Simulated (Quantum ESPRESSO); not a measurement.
# PbS (Galena): zone-centre phonons, part 2 of 2

Aim: the zone-centre modes of PbS (Galena).

Quantum ESPRESSO 7.5; DFT LDA, scalar-relativistic, plane waves, PseudoDojo norm-conserving pseudopotentials.

So far. Step 2 (A first look): A gap of 0.24 eV on this mesh is too small to trust, so smearing is kept; the start stands at -2.7 GPa. Step 4 (Ground state): The cell stands at -0.005 GPa, close enough for phonons. The relaxed cell has a = 5.846 Å (conventional setting).

The database entry behind the starting cell differs from later determinations by our own check (about 0.1 % short), so it need not match the best structure at ambient conditions.

**5. Linear response at Γ**

At q = 0 one unit cell holds all displacements; symmetry groups them into irreducible representations that are solved one by one. With smeared occupations no response to a homogeneous field can be asked.

Input file ph.in:

```
phonons
&INPUTPH
  prefix       = 'x'
  outdir       = './tmp'
  fildyn       = 'g.dyn'
  tr2_ph       = 1.0d-18
  alpha_mix(1) = 0.4
  nmix_ph      = 8
/
0.000000000000 0.000000000000 0.000000000000
```

The run is started by

```console
OMP_NUM_THREADS=1 mpirun -n 4 ph.x -nk 4 -in ph.in > ph.out
```

The log of the run:

```text
[banners, grids, parts of the stress and lines that vanish by symmetry left out]
[banner, memory and clock lines left out]
Program PHONON v.7.5

     ./tmp/x.save/

     IMPORTANT: XC functional enforced from input :
     Exchange-correlation= PW
                           (   1   4   0   0   0   0   0)
     Any further DFT definition will be discarded
     Please, verify this is what you really want

     G-vector sticks info

     Reading collected, re-writing distributed wavefunctions in ./tmp/

     Number and degeneracy of irreps per q-point
       N         xq(1)         xq(2)         xq(3)   N irreps
       1   0.000000000   0.000000000   0.000000000       2
        3   3

     Calculation of q =    0.0000000   0.0000000   0.0000000

     phonons

     bravais-lattice index     =            0
     lattice parameter (alat)  =       7.8122  a.u.
     unit-cell volume          =     337.1300 (a.u.)^3
     number of atoms/cell      =            2
     number of atomic types    =            2
     kinetic-energy cut-off    =      56.0000  Ry
     charge density cut-off    =     224.0000  Ry
     convergence threshold     =      1.0E-18
     beta                      =       0.4000
     number of iterations used =            8
     Exchange-correlation= PW
                           (   1   4   0   0   0   0   0)

     celldm(1)=    7.81215  celldm(2)=    0.00000  celldm(3)=    0.00000
     celldm(4)=    0.00000  celldm(5)=    0.00000  celldm(6)=    0.00000

     crystal axes: (cart. coord. in units of alat)
               a(1) = (  0.0000  0.7071  0.7071 )
               a(2) = (  0.7071  0.0000  0.7071 )
               a(3) = (  0.7071  0.7071  0.0000 )

     reciprocal axes: (cart. coord. in units 2 pi/alat)
               b(1) = ( -0.7071  0.7071  0.7071 )
               b(2) = (  0.7071 -0.7071  0.7071 )
               b(3) = (  0.7071  0.7071 -0.7071 )

     Atoms inside the unit cell:

     Cartesian axes

     site n.  atom      mass           positions (alat units)
        1  Pb    207.2000   tau(    1) = (    0.00000    0.00000    0.00000  )
        2  S      32.0600   tau(    2) = (    0.70711    0.70711    0.70711  )

     Computing dynamical matrix for
                    q = (   0.0000000   0.0000000   0.0000000 )

     49 Sym.Ops. (with q -> -q+G )

     G cutoff =  346.2819  (  19195 G-vectors)     FFT grid: ( 40, 40, 40)

     number of k points=    47  Gaussian smearing, width (Ry)=  0.0020
                       cart. coord. in units 2pi/alat
        k(    1) = (   0.0000000   0.0000000   0.0000000), wk =   0.0020000
        k(    2) = (   0.0707107   0.0707107  -0.0707107), wk =   0.0160000
        k(    3) = (   0.1414214   0.1414214  -0.1414214), wk =   0.0160000
        [... further k-points left out ...]

     PseudoPot. # 1 for Pb read from file:
     ./pseudo/Pb.upf
     Pseudo is Norm-conserving + core correction, Zval = 14.0
     Using radial grid of 1638 points,  6 beta functions with:
                l(1) =   0
                l(2) =   0
                l(3) =   1
                l(4) =   1
                l(5) =   2
                l(6) =   2

     PseudoPot. # 2 for S  read from file:
     ./pseudo/S.upf
     Pseudo is Norm-conserving + core correction, Zval =  6.0
     Using radial grid of 1132 points,  6 beta functions with:
                l(1) =   0
                l(2) =   0
                l(3) =   1
                l(4) =   1
                l(5) =   2
                l(6) =   2

     Mode symmetry, O_h (m-3m)  point group:

     Atomic displacements:
     There are    2 irreducible representations

     Representation     1      3 modes -  To be done

     Representation     2      3 modes -  To be done

     Alpha used in Ewald sum =   2.2000

     Representation #   1 modes #   1   2   3

     Self-consistent Calculation
      iter #   1   av.it.:   6.4
      thresh= 1.000E-02 alpha_mix =  0.400 |ddv_scf|^2 =  2.048E-07
      iter #   2   av.it.:  13.2
      thresh= 4.525E-05 alpha_mix =  0.400 |ddv_scf|^2 =  7.226E-09
      iter #   3   av.it.:  13.5
      thresh= 8.501E-06 alpha_mix =  0.400 |ddv_scf|^2 =  7.838E-10
      iter #   4   av.it.:  12.9
      thresh= 2.800E-06 alpha_mix =  0.400 |ddv_scf|^2 =  8.708E-11
      iter #   5   av.it.:  13.3
      thresh= 9.332E-07 alpha_mix =  0.400 |ddv_scf|^2 =  7.256E-13
      iter #   6   av.it.:  14.1
      thresh= 8.518E-08 alpha_mix =  0.400 |ddv_scf|^2 =  5.033E-15
      iter #   7   av.it.:  13.4
      thresh= 7.094E-09 alpha_mix =  0.400 |ddv_scf|^2 =  7.653E-16
      iter #   8   av.it.:  14.4
      thresh= 2.766E-09 alpha_mix =  0.400 |ddv_scf|^2 =  1.714E-18
      iter #   9   av.it.:  14.0
      thresh= 1.309E-10 alpha_mix =  0.400 |ddv_scf|^2 =  1.185E-19

     End of self-consistent calculation

     Convergence has been achieved

     Representation #   2 modes #   4   5   6

     Self-consistent Calculation
      iter #   1   av.it.:   9.3
      thresh= 1.000E-02 alpha_mix =  0.400 |ddv_scf|^2 =  2.926E-06
      iter #   2   av.it.:  14.2
      thresh= 1.710E-04 alpha_mix =  0.400 |ddv_scf|^2 =  1.450E-08
      iter #   3   av.it.:  13.6
      thresh= 1.204E-05 alpha_mix =  0.400 |ddv_scf|^2 =  2.498E-09
      iter #   4   av.it.:  14.0
      thresh= 4.998E-06 alpha_mix =  0.400 |ddv_scf|^2 =  1.562E-10
      iter #   5   av.it.:  13.9
      thresh= 1.250E-06 alpha_mix =  0.400 |ddv_scf|^2 =  4.524E-12
      iter #   6   av.it.:  13.7
      thresh= 2.127E-07 alpha_mix =  0.400 |ddv_scf|^2 =  1.876E-14
      iter #   7   av.it.:  13.2
      thresh= 1.370E-08 alpha_mix =  0.400 |ddv_scf|^2 =  3.446E-15
      iter #   8   av.it.:  13.6
      thresh= 5.871E-09 alpha_mix =  0.400 |ddv_scf|^2 =  6.627E-18
      iter #   9   av.it.:  14.1
      thresh= 2.574E-10 alpha_mix =  0.400 |ddv_scf|^2 =  6.458E-19

     End of self-consistent calculation

     Convergence has been achieved

     Number of q in the star =    1
     List of q in the star:
          1   0.000000000   0.000000000   0.000000000

     Diagonalizing the dynamical matrix

     q = (    0.000000000   0.000000000   0.000000000 )

 **************************************************************************
     freq (    1) =      -0.039066 [THz] =      -1.303104 [cm-1]
     freq (    2) =      -0.039066 [THz] =      -1.303104 [cm-1]
     freq (    3) =      -0.039066 [THz] =      -1.303104 [cm-1]
     freq (    4) =       1.719140 [THz] =      57.344329 [cm-1]
     freq (    5) =       1.719140 [THz] =      57.344329 [cm-1]
     freq (    6) =       1.719140 [THz] =      57.344329 [cm-1]
 **************************************************************************

     Mode symmetry, O_h (m-3m)  point group:

     freq (   1-   3) =         -1.3  [cm-1]   --> T_1u G_15  G_4- I
     freq (   4-   6) =         57.3  [cm-1]   --> T_1u G_15  G_4- I
```

Run time: 4.8 min. Hardware: 4 MPI ranks of Intel Xeon at 2.50GHz (Skylake/Cascade Lake), shared host; 16 min of CPU time.

Read from the output:

```
largest acoustic frequency at the zone centre before the sum rule : -1.3 cm⁻¹
highest optical zone-centre mode (no LO-TO term)                  : 57.34 cm⁻¹
lowest optical zone-centre mode                                   : 57.34 cm⁻¹
```

The acoustic modes at Γ come out as far as 1.3 cm⁻¹ from zero, where they should vanish, a small numerical error.

**6. Zone-centre analysis**

A rigid shift of the crystal must cost nothing, but grids and finite bases break this; the acoustic sum rule is imposed before the matrix is diagonalised again.

Input file dynmat.in:

```
&INPUT
  fildyn = 'g.dyn'
  asr    = 'simple'
  fileig = 'dynmat.eig'
/
```

The run is started by

```console
dynmat.x -in dynmat.in > dynmat.out
```

The log of the run:

```text
[banner, memory and clock lines left out]
Program DYNMAT v.7.5

     Reading Dynamical Matrix from file g.dyn
     ...Force constants read
     ...epsilon and Z* not read (not found on file)
     A direction for q was not specified:TO-LO splitting will be absent

     Polarizability (A^3 units)
     multiply by 1.000000 for Clausius-Mossotti correction
         0.000000    0.000000    0.000000
         0.000000    0.000000    0.000000
         0.000000    0.000000    0.000000

     IR activities are in (D/A)^2/amu units

# mode   [cm-1]    [THz]      IR
    1     -0.00   -0.0000    0.0000
    2     -0.00   -0.0000    0.0000
    3      0.00    0.0000    0.0000
    4     57.35    1.7192    0.0000
    5     57.35    1.7192    0.0000
    6     57.35    1.7192    0.0000
```

Wall time 0.92 s (1 thread).

This step gave:

* highest optical zone-centre mode (no LO-TO term): 57.35 cm⁻¹
* lowest optical zone-centre mode: 57.35 cm⁻¹

Unit eigenvectors of the mass-weighted matrix after the sum rule; no LO-TO term. Modes at Γ, with each element's share of the kinetic energy:

```
mode  frequency (cm⁻¹)  symmetry  Pb %  S %
   1               0.0  acoustic    87   13
   2               0.0  acoustic    87   13
   3               0.0  acoustic    87   13
   4              57.4       T1u    13   87
   5              57.4       T1u    13   87
   6              57.4       T1u    13   87
```

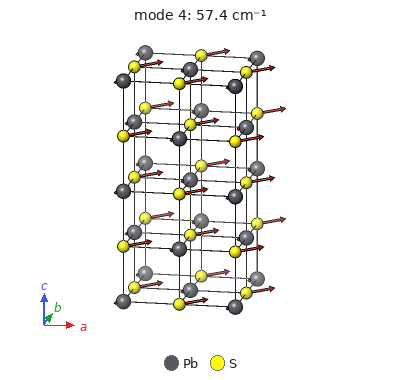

Displacement patterns of mode 4 at Γ; arrows are exaggerated. 1×1×2 conventional cells are drawn. Some periodic images of atoms are drawn too.

The rule moves no optical mode by more than 0.1 cm⁻¹.

**7. Results**

```json
{
 "space group after relaxation": "Fm-3m",
 "volume per atom": "25.0 Å³",
 "gap on the k-mesh": "0.0780 eV",
 "highest optical zone-centre mode (no LO-TO term)": "57.4 cm⁻¹",
 "imaginary optical modes at the zone centre (no q mesh in this session)": "none"
}
```

In words: At the LDA level the optical modes of PbS (Galena) at the zone centre lie at 57 cm⁻¹. The gap of the first level, 0.078 eV, is of the size of the smearing, so its band edges are partly filled; its soft modes are unreliable, and so are shifts counted from them. Left out of this account: PBE with PseudoDojo NC, since it is gradient-corrected and no frozen-mode check or second program bears its response out; PBEsol with PseudoDojo NC, since it is gradient-corrected and no frozen-mode check or second program bears its response out. What is said of the levels holds for those shown. These are harmonic frequencies at zero temperature: anharmonic shifts and linewidths and thermal expansion are left out. Spin-orbit coupling is left out, which can matter for the heavy elements here.

[Host names and launcher messages were left out of these logs when they were recorded.]

[Logs are printed without paths, hosts, clocks, repeated set-up lines and the standing remarks that a program may print on its own settings, such as how far it seeks lower states.]

[Hosts, paths, dates, database ids (printed as entryN), source tags and the programs' standing remarks are cut or masked in the printed files.]
